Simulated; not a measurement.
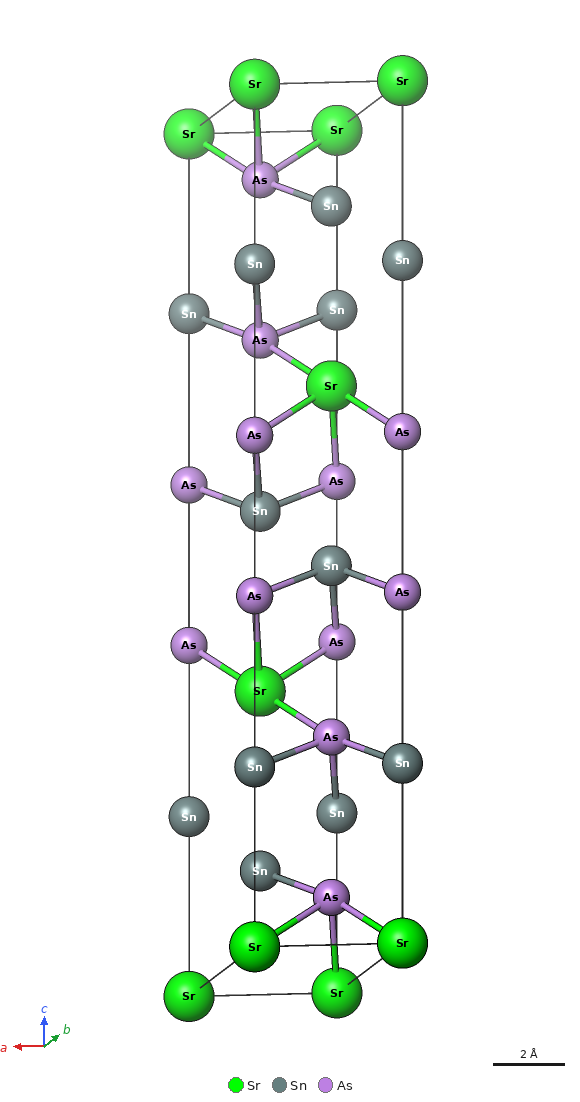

The crystal in a ball-and-stick representation, seen from a general direction. The conventional unit cell is drawn as a box.

SrSn$_{2}$As$_{2}$, space group R-3m (No. 166), a = 4.21 Å, b = 4.21 Å, c = 26.45 Å, α = 90.00°, β = 90.00°, γ = 120.00°.

The calculation used DFT PBEsol, scalar-relativistic, plane waves, PAW, with a plane-wave cutoff of 420 eV, k-points about 0.14 Å⁻¹ apart, Gaussian smearing of 0.01 eV, no spin polarisation.

**Classify it as metallic or gapped, with the value.**

A metal: bands cross the Fermi level.

**State the hydrostatic pressure.**

The computed pressure is 0.0 GPa, close to zero.

Origin of the cell: a structure as deposited in the Crystallography Open Database. Earlier steps of the study, as a rule a relaxation of our own, may have changed the cell and positions, so they can lie some per cent off the listed ones. The program was used for an electronic-structure calculation on it.

Timing: a run of the calculation behind this (5 atoms in its input, 3 SCF iterations) needed 4.9 min of wall time on one thread of Arm Neoverse V1, with a peak memory of 0.89 GiB. The host was shared, and the program was a development build.
